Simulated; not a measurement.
# Which line is the isotropic one? ³¹P in Na₃NiCPO₇

Na₃NiCPO₇ (space group P2₁/m, No. 11). Its Ni ions each carry a spin of 1, and some of their spin density reaches the other nuclei. That density was computed with r²SCAN, relaxed atoms and all moments parallel, and scaled down to the polarisation that a field gives above the ordering temperature, as S(S + 1)/(T − θ), with θ set to zero, which leaves the size of the shifts rough. The spread of the sidebands comes from the dipole fields of the ions. The spectra are drawn for 9.4 T (162.2 MHz) and 320 K, with lines of a set width; real ones are often much broader and then run together.

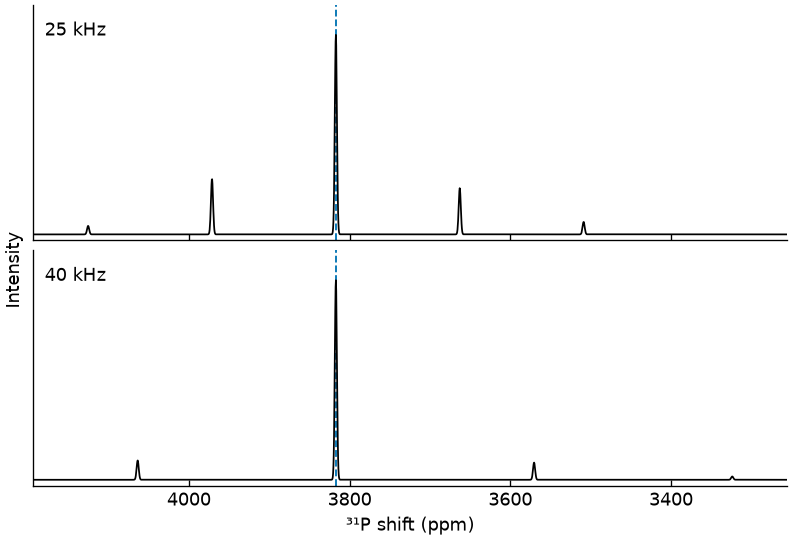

The isotropic line stands at 3817 ppm (dashed) in both spectra. All others are sidebands, 154 ppm apart at 25 kHz and 247 ppm at 40 kHz, so they move when the rate changes and give themselves away. Faster spinning also leaves fewer of them. Orbital shifts and those from an anisotropic g aren't included.

Measured cost: 64 s on 4 threads of Intel Xeon Platinum 8559C (Emerald Rapids), shared host (SCF and fields at the nuclei, r2SCAN, spin-polarised, Na3NiPCO7, 26 atoms, k-mesh 5×4×3, cutoff 500 eV).
